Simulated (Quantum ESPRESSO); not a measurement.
# XANES of TiRu at the Ti K edge

TiRu, cubic, space group Pm3̄m (No. 221), with a = 3.067 Å. The nearest neighbours of the Ti atom in question are eight Ru at 2.66 Å and six Ti at 3.07 Å. The Ti K edge was computed with LDA in Quantum ESPRESSO's XSpectra, from dipole transitions into the empty bands. One of the 16 atoms of the repeated cell carries a core hole, and the excited electron sits in the lowest empty state. The lines are broadened by a Lorentzian of 0.47 eV half width that widens to 1.75 eV at 25 eV.

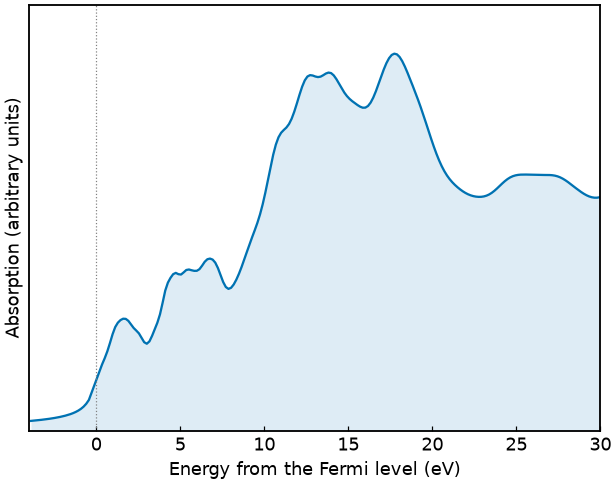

## Exercises

1. At what energy does the curve first reach half of its greatest height?
2. At what energy does the absorption peak in the range shown?

## Answers

1. At about 9.2 eV.
2. 17.8 eV above the Fermi level.

Quadrupole transitions into the 3d states, which add to the pre-edge, are left out. The cell is small for a core hole: its images are 6.1 Å away.

Wall times of the underlying runs (LDA, TiRu, cutoff 52 Ry), all on 4 MPI ranks of Arm Neoverse V1, shared host:

| program | run | atoms | k-mesh | core hole | wall time |
| --- | --- | --- | --- | --- | --- |
| Quantum ESPRESSO's pw.x | SCF | 2 | 9×9×9 | – | 5 s |
| Quantum ESPRESSO's pw.x | SCF | 16 | 4×4×4 | XCH | 3 min |
| Quantum ESPRESSO's xspectra.x | absorption spectrum | 16 | 4×4×4 | XCH | 2.3 min |

Each time is that of one step. Some steps read the files of earlier runs, which need not all be listed here.

[This study's Quantum ESPRESSO runs used version 7.5.]
